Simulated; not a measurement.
# Cu_i (void) (+1) in a 72-atom cell of AlN (P6_3mc)

How does the lattice of AlN (P6_3mc) respond to Cu_i (void) at charge +1, and which states lie at the filling edge? The model is a cell of 72 host atoms with 1 Cu put in.

Calculated with an electronic-structure code; plane-wave PAW DFT, r2SCAN; relaxation and single points of a defect supercell at fixed charge in a uniform background.

## (1) The starting structure

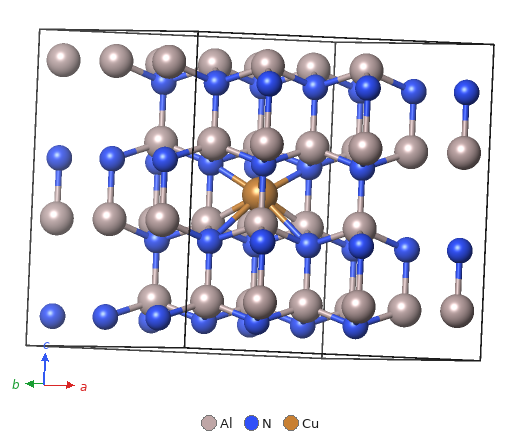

The starting structure, seen slightly off an axis (aluminium light grey, nitrogen blue, copper orange). Bonds to atoms that aren't drawn are left out.

The cell holds 73 atoms: 36 Al, 36 N and 1 Cu. Its edges and angles: a = 9.320 Å, b = 9.320 Å, c = 9.956 Å, α = 90.0°, β = 90.0°, γ = 120.0°. It derives from AlN (space group P6_3mc). Nearest the centre at fractional (0.667, 0.667, 0.345): Cu73 at 0.00 Å, Al65 at 2.03 Å, N67 at 2.03 Å, Al41 at 2.03 Å, N43 at 2.03 Å, N35 at 2.03 Å, Al33 at 2.03 Å, Al66 at 2.36 Å. The cell carries charge +1.

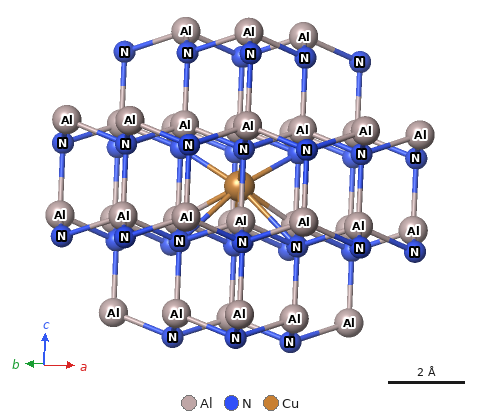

The atoms within 5 Å of the centre.

As a file:

```xyz
73
Lattice="9.3196 0.0000 0.0000 -4.6598 8.0710 0.0000 0.0000 0.0000 9.9565" Properties=species:S:1:pos:R:3 pbc="T T T"
Al    1.5533    0.8968    2.4852
Al    0.0000    1.7936    4.9743
N     1.5533    0.8968    4.3848
N     0.0000    1.7936    1.8957
Al    1.5533    0.8968    7.4634
Al    0.0000    1.7936    9.9525
N     1.5533    0.8968    9.3631
N     0.0000    1.7936    6.8739
Al    0.0000    3.5871    2.4852
Al   -1.5533    4.4839    4.9743
N     0.0000    3.5871    4.3848
N    -1.5533    4.4839    1.8957
Al    0.0000    3.5871    7.4634
Al   -1.5533    4.4839    9.9525
N     0.0000    3.5871    9.3631
N    -1.5533    4.4839    6.8739
Al   -1.5533    6.2774    2.4852
Al   -3.1065    7.1742    4.9743
N    -1.5533    6.2774    4.3848
N    -3.1065    7.1742    1.8957
Al   -1.5533    6.2774    7.4634
Al   -3.1065    7.1742    9.9525
N    -1.5533    6.2774    9.3631
N    -3.1065    7.1742    6.8739
Al    4.6598    0.8968    2.4852
Al    3.1065    1.7936    4.9743
N     4.6598    0.8968    4.3848
N     3.1065    1.7936    1.8957
Al    4.6598    0.8968    7.4634
Al    3.1065    1.7936    9.9525
N     4.6598    0.8968    9.3631
N     3.1065    1.7936    6.8739
Al    3.1065    3.5871    2.4852
Al    1.5533    4.4839    4.9743
N     3.1065    3.5871    4.3848
N     1.5533    4.4839    1.8957
Al    3.1065    3.5871    7.4634
Al    1.5533    4.4839    9.9525
N     3.1065    3.5871    9.3631
N     1.5533    4.4839    6.8739
Al    1.5533    6.2774    2.4852
Al    0.0000    7.1742    4.9743
N     1.5533    6.2774    4.3848
N     0.0000    7.1742    1.8957
Al    1.5533    6.2774    7.4634
Al    0.0000    7.1742    9.9525
N     1.5533    6.2774    9.3631
N     0.0000    7.1742    6.8739
Al    7.7663    0.8968    2.4852
Al    6.2130    1.7936    4.9743
N     7.7663    0.8968    4.3848
N     6.2130    1.7936    1.8957
Al    7.7663    0.8968    7.4634
Al    6.2130    1.7936    9.9525
N     7.7663    0.8968    9.3631
N     6.2130    1.7936    6.8739
Al    6.2130    3.5871    2.4852
Al    4.6598    4.4839    4.9743
N     6.2130    3.5871    4.3848
N     4.6598    4.4839    1.8957
Al    6.2130    3.5871    7.4634
Al    4.6598    4.4839    9.9525
N     6.2130    3.5871    9.3631
N     4.6598    4.4839    6.8739
Al    4.6598    6.2774    2.4852
Al    3.1065    7.1742    4.9743
N     4.6598    6.2774    4.3848
N     3.1065    7.1742    1.8957
Al    4.6598    6.2774    7.4634
Al    3.1065    7.1742    9.9525
N     4.6598    6.2774    9.3631
N     3.1065    7.1742    6.8739
Cu    3.1065    5.3807    3.4350
```

Screening for the image-charge correction: ε∞ = (4.49, 4.49, 4.72), ε0 = (8.15, 8.15, 9.65), computed on the host (DFPT, PBEsol, on the r2SCAN cell), and a cell off the functional's own equilibrium shifts the ionic part.

The cell's shortest repeat is 9.3 Å.

## (2) Relaxation, r2SCAN

Each atom starts 0.05 Å or so off its site in a random direction: a symmetric start keeps its symmetry, and would miss off-centre moves and Jahn–Teller distortions. Forces are taken at one point at (¼, ¼, ¼). The cell holds 1 electron fewer than the neutral one, with a uniform background that keeps it neutral on the whole.

qp1.relax/input.yaml

```yaml
crystal:
  lattice:
    - [3.10652185, 3.0e-08, 0.0]
    - [-1.55326095, 2.69032682, 0.0]
    - [0.0, 0.0, 4.97823886]
  atoms:
    - { symbol: Al, position: [0.66666667, 0.33333333, 0.49920333] }
    - { symbol: Al, position: [0.33333333, 0.66666667, 0.99920333] }
    - { symbol: "N", position: [0.66666667, 0.33333333, 0.88079667] }
    - { symbol: "N", position: [0.33333333, 0.66666667, 0.38079667] }
  supercell: [3, 3, 2]
  defects:
    - { interstitial: { symbol: Cu, position: [0.666667, 0.666667, 0.345] } }
total_charge: 1
basis:
  ecutwfc: 500
  xc_grid: 2
hamiltonian:
  xc: r2scan
  pseudopotentials: { kind: paw, paw: { folder: soft_1 } }
kpoints:
  mp_grid: { grid: [1, 1, 1], shift: [0.25, 0.25, 0.25] }
scf:
  occupations: { method: fixed }
  max_iter: 60
output:
  forces: true
  charged_corrections: { epsilon: [4.49, 4.49, 4.72], static_epsilon: [8.15, 8.15, 9.65] }
relax:
  f_tol: 0.02
  max_steps: 80
  random_displacement: { amplitude: 0.05, seed: 4347 }
checkpoint:
  write: "../qp1.relax.run"
  compress: false
  write_wavefunctions: true
  write_every: 100000
```

Started as:

```
> dft run input.yaml --threads 4 --pin off --max-ram 7536MiB --backend cpu --events-out ev --progress --plain --runs-dir out
```

Numbers of over 12 decimals in the logs are rounded to 6 here.

What it wrote:

```text
[... repeated set-up lines and file paths are left out, and long positions are rounded to six places ...]
Engine: dft, aarch64-unknown-linux-gnu
Pseudopotentials: kind: paw
Pseudopotential: Al, paw, valence charge 3, recommended cutoff 500 eV (meta_gga), soft_1/Al.paw
Pseudopotential: N, paw, valence charge 5, recommended cutoff 500 eV (meta_gga), soft_1/N.paw
Pseudopotential: Cu, paw, valence charge 19, recommended cutoff 500 eV (meta_gga), soft_1/Cu.paw
Functional definition: r2SCAN
  parameter k0 = 0.174
  parameter k1 = 0.065
  parameter a1 = 4.9479
  exchange = r2scan_x(k0 = k0, k1 = k1, a1 = a1)
  correlation = r2scan_c
Crystal: 73 atoms, lattice volume = 748.907 Å³
Basis set: ecut = 500 eV, 18913 PW (Γ), exchange–correlation on 144×144×150 points (8 copies of the dense FFT grid, shifted against one another)
Bands: 226, of which v1, the nominal top of the filled ones, is band 153 counted from 1 (152 counted from 0)
Symmetry: 1 space group operations
k-points: 1
Non-local potential: Al, projectors of the file, l = 0: 2, l = 1: 2, l = 2: 1
Non-local potential: N, projectors of the file, l = 0: 2, l = 1: 2, l = 2: 1
Non-local potential: Cu, projectors of the file, l = 0: 3, l = 1: 2, l = 2: 3, l = 3: 1
PAW form: soft (Blöchl's): semilocal exchange-correlation on the pseudo side does not see the compensation charge
PAW frozen core: Al, regenerated for the run's functional (the file was generated under x = pbe(κ = 0.804, μ = 0.219515), c = pbe(β = 0.066725))
PAW frozen core: N, regenerated for the run's functional (the file was generated under x = pbe(κ = 0.804, μ = 0.219515), c = pbe(β = 0.066725))
PAW frozen core: Cu, regenerated for the run's functional (the file was generated under x = pbe(κ = 0.804, μ = 0.219515), c = pbe(β = 0.066725))
PAW one-centre angular grid: Al, 302 points (default); XC on 160 Gauss nodes
PAW one-centre angular grid: N, 302 points (default); XC on 160 Gauss nodes
PAW one-centre angular grid: Cu, 590 points (default); XC on 160 Gauss nodes
Initial density: superposition of atomic densities (chi_scale 0.1, normalization cell, long waves kept (reshape's long-wave potential 0.41 eV rms))
Initial wavefunctions: pseudopotential atomic-orbital guess
Functional: x = r2scan, c = r2scan; τ floored in thin density (d = 2e-4 eV/Å³)
SCF iter   1: F=—  HF=-40098.944786 eV  |F-HF|=—  |Δ(HF+E_count)|=         —  Δρ=1.42e-1  dr2=1.79e2  dr2_τ=1.92e1  ethr=3.10e-3  ⟨swp⟩=5.0  Hψ=727  notcnv=0  defer=71
preconditioner: auto → Resta (q_TF=auto, 2.350 Å⁻¹)  ε∞=3.3  [insulator: Δε(μ)=3.639 eV  Ē_g=15.325 eV  n_scr=162 (ndim 8)  ℏωp=23.4 eV  f_vac=0.000  ε∞_Penn≈3.3]
SCF iter   2: F=—  HF=-40054.675722 eV  |F-HF|=—  |Δ(HF+E_count)|=    4.43e1  Δρ=4.87e-2  dr2=1.33e1  dr2_τ=3.64e0  ethr=3.10e-3  ⟨swp⟩=4.0  Hψ=466  notcnv=0  defer=70
SCF iter   3: F=—  HF=-40058.326829 eV  |F-HF|=—  |Δ(HF+E_count)|=    3.65e0  Δρ=3.19e-2  dr2=5.20e0  dr2_τ=2.30e-1  ethr=3.10e-3  ⟨swp⟩=2.0  Hψ=391  notcnv=0  defer=69
SCF iter   4: F=—  HF=-40058.474037 eV  |F-HF|=—  |Δ(HF+E_count)|=   1.47e-1  Δρ=2.58e-2  dr2=2.82e0  dr2_τ=8.89e-2  ethr=1.70e-3  ⟨swp⟩=4.0  Hψ=334  notcnv=0  defer=69
SCF iter   5: F=—  HF=-40058.080169 eV  |F-HF|=—  |Δ(HF+E_count)|=   3.94e-1  Δρ=3.97e-3  dr2=6.88e-2  dr2_τ=5.89e-3  ethr=9.21e-4  ⟨swp⟩=2.0  Hψ=390  notcnv=0  defer=70
SCF iter   6: F=—  HF=-40058.093613 eV  |F-HF|=—  |Δ(HF+E_count)|=   1.34e-2  Δρ=1.42e-3  dr2=1.13e-2  dr2_τ=8.20e-4  ethr=2.25e-5  ⟨swp⟩=3.0  Hψ=389  notcnv=0  defer=71
SCF iter   7: F=—  HF=-40058.093055 eV  |F-HF|=—  |Δ(HF+E_count)|=   5.58e-4  Δρ=3.39e-4  dr2=7.19e-4  dr2_τ=5.56e-5  ethr=3.70e-6  ⟨swp⟩=3.0  Hψ=274  notcnv=0  defer=71
SCF iter   8: F=—  HF=-40058.092840 eV  |F-HF|=—  |Δ(HF+E_count)|=   2.15e-4  Δρ=2.16e-4  dr2=2.55e-4  dr2_τ=8.10e-6  ethr=2.35e-7  ⟨swp⟩=2.0  Hψ=311  notcnv=0  defer=71
SCF iter   9: F=—  HF=-40058.092813 eV  |F-HF|=—  |Δ(HF+E_count)|=   2.74e-5  Δρ=6.01e-5  dr2=2.80e-5  dr2_τ=2.69e-6  ethr=8.34e-8  ⟨swp⟩=2.0  Hψ=270  notcnv=0  defer=71
SCF iter  10: F=-40058.092803 eV  HF=-40058.092807 eV  |F-HF|=4.31e-6  |Δ(HF+E_count)|=   6.16e-6  Δρ=2.55e-5  dr2=4.17e-6  dr2_τ=6.45e-7  ethr=3.27e-9  ⟨swp⟩=4.0  Hψ=543  notcnv=0
SCF 1 converged in 10 iterations: F = -40058.092803 eV  dr2 = 4.17e-6
  greatest PAW one-centre occupation: 1.002 electrons in one spin orbital (limit 2), on the Cu atom at site 72 (counted from 0), in its partial waves of l = 0
relax step   1: F+E_penalty+E_count = -40058.09280252 eV  Δ(F+E_penalty+E_count) = +0.000e0 eV  max|allowed force component| = 5.501e0 eV/Å  Δτ_max = 0.0000 Å  (10 SCF iters, dr2 threshold 1.00e-5 eV, accepted)
[... the SCF cycles and remarks between the steps are left out from here to the last step ...]
relax step   2: F+E_penalty+E_count = -40061.13522105 eV  Δ(F+E_penalty+E_count) = -3.042e0 eV  max|allowed force component| = 1.887e0 eV/Å  Δτ_max = 0.1205 Å  (7 SCF iters, dr2 threshold 1.00e-4 eV, accepted)
relax step   3: F+E_penalty+E_count = -40062.10485253 eV  Δ(F+E_penalty+E_count) = -9.696e-1 eV  max|allowed force component| = 3.239e-1 eV/Å  Δτ_max = 0.2000 Å  (7 SCF iters, dr2 threshold 1.00e-4 eV, accepted)
relax step   4: F+E_penalty+E_count = -40062.11967012 eV  Δ(F+E_penalty+E_count) = -1.482e-2 eV  max|allowed force component| = 7.244e-2 eV/Å  Δτ_max = 0.0564 Å  (6 SCF iters, dr2 threshold 6.56e-6 eV, accepted)
relax step   5: F+E_penalty+E_count = -40062.11996631 eV  Δ(F+E_penalty+E_count) = -2.962e-4 eV  max|allowed force component| = 4.106e-2 eV/Å  Δτ_max = 0.0070 Å  (7 SCF iters, accepted)
SCF iter   1: F=—  HF=-40062.121499 eV  |F-HF|=—  |Δ(HF+E_count)|=         —  Δρ=3.00e-4  dr2=8.20e-4  dr2_τ=3.19e-3  ethr=3.09e-6  ⟨swp⟩=5.0  Hψ=438  notcnv=0  defer=71
SCF iter   2: F=—  HF=-40062.121381 eV  |F-HF|=—  |Δ(HF+E_count)|=   1.19e-4  Δρ=1.77e-4  dr2=2.60e-4  dr2_τ=3.35e-6  ethr=2.68e-7  ⟨swp⟩=2.0  Hψ=348  notcnv=0  defer=71
SCF iter   3: F=—  HF=-40062.121373 eV  |F-HF|=—  |Δ(HF+E_count)|=   7.51e-6  Δρ=2.36e-4  dr2=2.49e-4  dr2_τ=5.20e-6  ethr=8.51e-8  ⟨swp⟩=2.0  Hψ=315  notcnv=0  defer=64
SCF iter   4: F=—  HF=-40062.121301 eV  |F-HF|=—  |Δ(HF+E_count)|=   7.25e-5  Δρ=4.11e-5  dr2=6.80e-6  dr2_τ=4.15e-7  ethr=8.12e-8  ⟨swp⟩=2.0  Hψ=315  notcnv=0  defer=64
SCF iter   5: F=—  HF=-40062.120812 eV  |F-HF|=—  |Δ(HF+E_count)|=   4.88e-4  Δρ=1.40e-5  dr2=7.92e-7  dr2_τ=4.16e-8  ethr=2.22e-9  ⟨swp⟩=2.0  Hψ=315  notcnv=0  defer=64
SCF iter   6: F=-40062.120813 eV  HF=-40062.120813 eV  |F-HF|=1.84e-8  |Δ(HF+E_count)|=   4.13e-7  Δρ=2.43e-6  dr2=4.16e-8  dr2_τ=7.76e-9  ethr=3.27e-11  ⟨swp⟩=2.0  Hψ=658  notcnv=0
SCF 6 converged in 6 iterations: F = -40062.120813 eV  dr2 = 4.16e-8
relax step   6: F+E_penalty+E_count = -40062.12081261 eV  Δ(F+E_penalty+E_count) = -8.463e-4 eV  max|allowed force component| = 6.409e-3 eV/Å  Δτ_max = 0.0041 Å  (6 SCF iters, accepted)
NSCF: frozen V_eff on 1 k-points
the band table was solved once a step of the walk had ended and its energy, with any forces and stress, was formed, with the checks that follow a solve (1182 applications of the Hamiltonian). They found nothing against the state; [...]
iter 1 solved again at ethr=1.37e-11 eV; its pass at ethr=3.10e-3 eV (dr2=4.19e-8 eV) is discarded
SCF iter   1: F=—  HF=-40062.120813 eV  |F-HF|=—  |Δ(HF+E_count)|=         —  Δρ=2.43e-6  dr2=4.17e-8  dr2_τ=7.77e-9  ethr=1.37e-11  ⟨swp⟩=1.0  Hψ=627  notcnv=0
SCF iter   2: F=-40062.120813 eV  HF=-40062.120813 eV  |F-HF|=2.36e-9  |Δ(HF+E_count)|=   3.38e-9  Δρ=1.13e-6  dr2=6.85e-9  dr2_τ=1.03e-9  ethr=1.36e-11  ⟨swp⟩=3.0  Hψ=536  notcnv=0
SCF 7 converged in 2 iterations: F = -40062.120813 eV  dr2 = 6.85e-9
NSCF: frozen V_eff on 1 k-points
the band table was solved once a step of the walk had ended and its energy, with any forces and stress, was formed, with the checks that follow a solve (819 applications of the Hamiltonian). They found nothing against the state; [...]
SCF converged after 2 iterations
Free energy (F): -40062.120813 eV
Harris-Foulkes:  -40062.120813 eV  (|F-HF|=2.36e-9)
Internal energy: -40062.120813 eV  (E = F + TS)
E sigma→0 (E₀):  -40062.120813 eV
Fermi energy:    7.734844 eV
--- Per-component energies (eV) ---
  E_band       = -58.401679
  E_kinetic    = 5941.140711
  E_local      = -15588.546894  (includes V_loc(G=0)·N_el)
  E_nonlocal   = 2481.678775
  E_hartree    = 6446.626972
  E_xc         = -3525.000982
  E_vxc        = -4329.490720  (∫ρ·V_xc dr)
  E_paw        = -23620.053218  (= ΣΔE_a)
  E_vpaw       = -1688.506106  (= ΣTr[D̂ρ^β])
  E_aug_tail   = 0.000850  (compensation charges beyond the density's cutoff)
  E_vtau       = 232.062127  (kinetic-family band-sum trace: ∫τ·v_τ [+ j·A + Jᵃ·Aᵃ] dr)
  E_ewald      = -12194.437694
  E_core_change = -3.529331  (= ΣΔE_core)
  E_smearing   = -0.000000  (= −TS)
  E_closure    = 0.000000  (closes the sum)
  E_deformation_potential = 17.592787  (in the stress; not in F)
  Σ components = -40062.120813   (vs F -40062.120813, Δ=0.00e0)
--- Forces (eV/Å), atoms counted from 1 ---
  atom   1  Al    -0.00093686     0.00078787     0.00173441
  atom   2  Al     0.00061666     0.00285469     0.00037425
  [... 30 atoms left out ...]
  atom  33  Al     0.00005731    -0.00632358    -0.00388770
  [... 1 atom left out ...]
  atom  35  N     -0.00451836    -0.00484194     0.00382221
  [... 5 atoms left out ...]
  atom  41  Al    -0.00483296     0.00151691    -0.00193170
  [... 1 atom left out ...]
  atom  43  N     -0.00645837    -0.00079426     0.00280462
  [... 16 atoms left out ...]
  atom  60  N     -0.00023759     0.00209146     0.00333539
  [... 4 atoms left out ...]
  atom  65  Al     0.00062146    -0.00082246    -0.00100679
  atom  66  Al     0.00234437    -0.00008667     0.00029750
  atom  67  N      0.00386575     0.00291790     0.00283726
  atom  68  N      0.00164727     0.00107001     0.00237461
  [... 4 atoms left out ...]
  atom  73  Cu     0.00514679     0.00044708    -0.00033379
  max |Σ_I F_I| component: 2.59e-2 eV/Å
--- Charged-cell corrections in eV (Makov–Payne, q = +1.000 e, ε = [8.150, 8.150, 9.650]) ---
  F (periodic)     = -40062.120813  (uncorrected; the corrections below are reported, never added to it)
  E_corr1          = +0.262777  (monopole, q²α_M/2ε̄L, of the cell on which ε is isotropic)
  F Makov-Payne    = -40061.858035  (F + E_corr1; no measured alignment; for a localised charge, not one spread in a band: unchecked)
  no potential alignment in this run, which stands beside a crystal: run the host's input off dft write-host-input, and read the two finished runs by dft place-levels (neither reads a slab, a wire or a sheet, whose cell leaves a vacuum)
--- Band table (eV) ---
  k-point 0: bands = ["-107.6893", "-63.6687", "-63.5229", "-63.5225", [... 218 left out ...] "18.0355", "18.0844", "18.1166", "18.5859"]
--- Relaxed structure (6 steps of the walk, 6 accepted, 0 SCFs on fresh bases) ---
  F+E_penalty+E_count = -40062.12081261 eV   max|allowed force component| = 6.409e-3 eV/Å
  atoms:
    - { symbol: Al, position: [0.222489, 0.111103, 0.248794] }
    - { symbol: Al, position: [0.111582, 0.222015, 0.499411] }
    [... 30 atoms left out ...]
    - { symbol: Al, position: [0.550579, 0.434053, 0.239395] }
    [... 1 atom left out ...]
    - { symbol: N, position: [0.551896, 0.437965, 0.440511] }
    [... 5 atoms left out ...]
    - { symbol: Al, position: [0.550746, 0.782863, 0.239396] }
    [... 1 atom left out ...]
    - { symbol: N, position: [0.552629, 0.781041, 0.440619] }
    [... 16 atoms left out ...]
    - { symbol: N, position: [0.778609, 0.554968, 0.188364] }
    [... 4 atoms left out ...]
    - { symbol: Al, position: [0.899585, 0.783029, 0.239376] }
    - { symbol: Al, position: [0.784974, 0.902448, 0.507656] }
    - { symbol: N, position: [0.895657, 0.781727, 0.440495] }
    - { symbol: N, position: [0.778680, 0.889517, 0.188395] }
    [... 4 atoms left out ...]
    - { symbol: Cu, position: [0.666997, 0.666658, 0.377683] }
```

Elapsed: 1.7 min, on 4 threads of Arm Neoverse V1, shared host; peak memory 1.7 GiB.

Step by step:

| step | energy less that of the first step (eV) | largest force component (eV/Å) |
| --- | --- | --- |
| 1 | 0.0000 | 5.5013 |
| 2 | -3.0424 | 1.8867 |
| 3 | -4.0120 | 0.3239 |
| 4 | -4.0269 | 0.0724 |
| 5 | -4.0272 | 0.0411 |
| 6 | -4.0280 | 0.0064 |

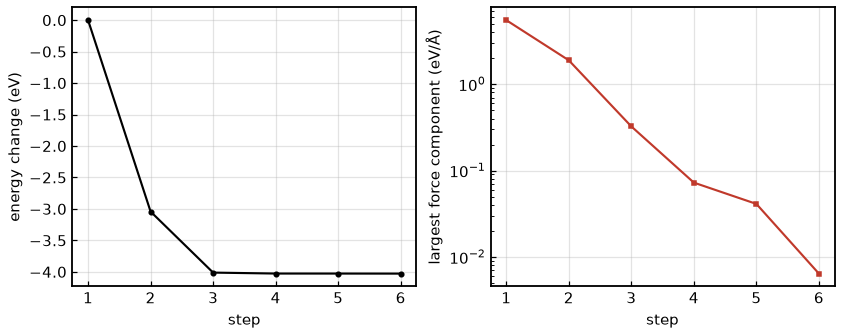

Energy and largest force along the relaxation.

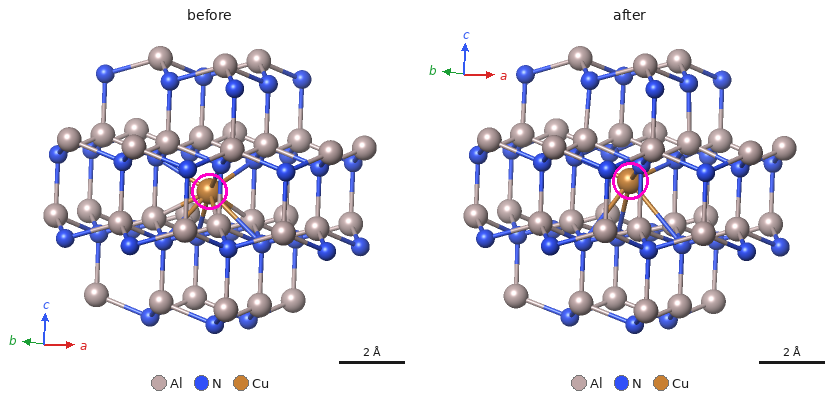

Before and after: the atoms that start within 5 Å of the centre. Cu73, which moves most, is ringed if it is among them.

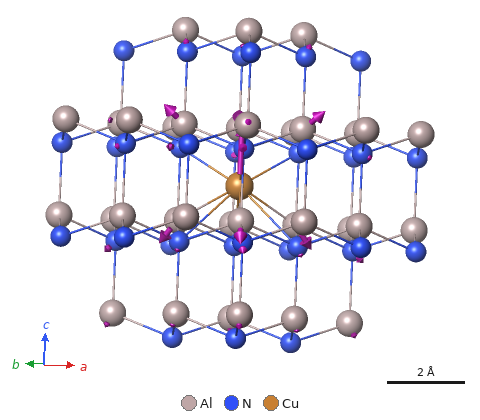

Displacements in the relaxation from the typed sites near the centre, exaggerated, the mean shift taken out; the longest in the cell stands for 0.33 Å.

The atoms that moved most (Å, from the sites as typed, ahead of the random displacement, the mean shift of all atoms taken out):

| atom | dx | dy | dz | length |
| --- | --- | --- | --- | --- |
| Cu73 | 0.000 | 0.000 | 0.327 | 0.327 |
| Al66 | 0.001 | 0.110 | 0.081 | 0.137 |
| Al34 | -0.094 | -0.056 | 0.081 | 0.136 |
| Al58 | 0.092 | -0.053 | 0.081 | 0.134 |
| Al65 | 0.072 | 0.043 | -0.101 | 0.131 |
| Al33 | -0.001 | -0.084 | -0.100 | 0.131 |
| Al41 | -0.071 | 0.041 | -0.100 | 0.130 |
| N20 | 0.038 | 0.020 | -0.037 | 0.057 |

The largest force component ends at 0.0064 eV/Å, within the tolerance of 0.02 eV/Å. The energy fell by 4.03 eV, counted from the randomly displaced start.

Neighbours of Cu73 at the end:

| atom | distance (Å) |
| --- | --- |
| N67 | 1.949 |
| N35 | 1.949 |
| N43 | 1.950 |
| Al58 | 2.298 |
| Al34 | 2.301 |
| Al66 | 2.301 |
| Al41 | 2.327 |
| Al33 | 2.328 |
| Al65 | 2.328 |

(Part 1 of 2 ends here.)

[Logs are printed without paths, hosts, clocks, repeated set-up lines and the standing remarks that a program may print on its own settings, such as how far it seeks lower states.]

[Hosts, paths, dates, database ids (printed as entryN), source tags and the programs' standing remarks are cut or masked in the printed files.]

[A defect's name tells the site on which it was built; relaxed atoms can leave that site.]

[For some hosts the program warned that the k-mesh of the response run may be too coarse for force constants and the static dielectric constant; such warnings are not shown here.]
